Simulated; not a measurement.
# How the atoms of Bi₂Pd vibrate

Urvantsevite (Bi₂Pd) in the tetragonal space group I4/mmm, with a = 3.333 Å and c = 12.696 Å. The arrows show how the atoms move in two of the vibrations at the zone centre; half a period later all arrows turn round. Modes computed with LDA by linear response, at the computed lattice constants.

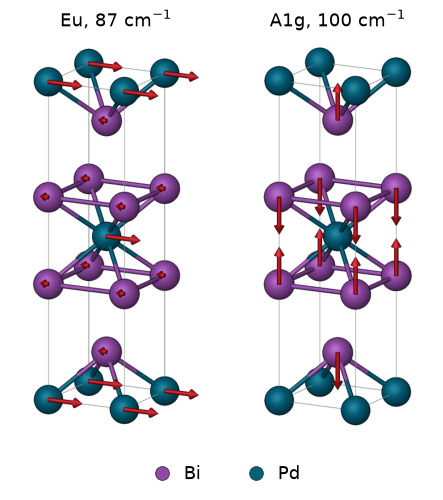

- The Eu mode at 87 cm⁻¹ is twofold, so the motion can also point elsewhere; in it Pd has 80 % of the kinetic energy.
- The A1g mode at 100 cm⁻¹: only Bi atoms move.

Run time: 18 min on 4 threads of Arm Neoverse V1, shared host (DFPT phonons, LDA, Bi2Pd, 3 atoms, k-mesh 24×24×24, cutoff 420 eV).
